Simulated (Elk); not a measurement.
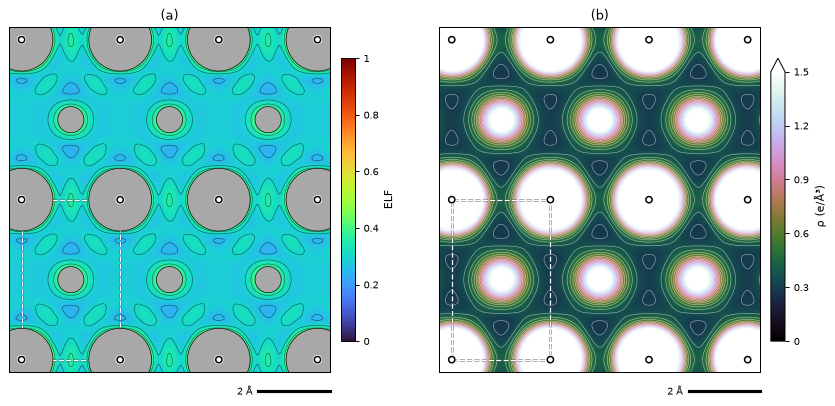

*Ir. (a) electron localisation function; (b) electron density on the (100) plane of the conventional cell. Circles mark the nuclei in the plane (Ir). Grey discs cover the atomic cores in the ELF map.*

Space group P6₃/mmc; a structure from a database of computed crystals, not necessarily the ambient phase.

Level of theory: Kohn-Sham DFT of a periodic cell, PBEsol, APW+lo converged in Elk 11.2.3 (patched build).

```
Ir
1.0
     2.75138    0.00000    0.00000
    -1.37569    2.38276    0.00000
     0.00000    0.00000    4.46229
Ir
2
Direct
  0.33333 0.66667 0.25000
  0.66667 0.33333 0.75000
```

**What do the fields say about this system?**

- Atoms in the plane: Ir.
- Atoms just off the plane (Ir, 0.8 Å away) can leave unmarked features too.
- Ir–Ir (2.75 Å): the density is about 0.42 e/Å³ at the midpoint; the ELF is about 0.35 at the midpoint.
- Between the atoms the lowest density in this plane is 0.28 e/Å³.

The PBEsol single point behind this (2 atoms in its input) took 2.3 min of wall time on 2 threads of Intel Xeon Platinum 8488C (Sapphire Rapids). Launch command: `OMP_NUM_THREADS=2 elk`. The host was shared, so the time is rough.
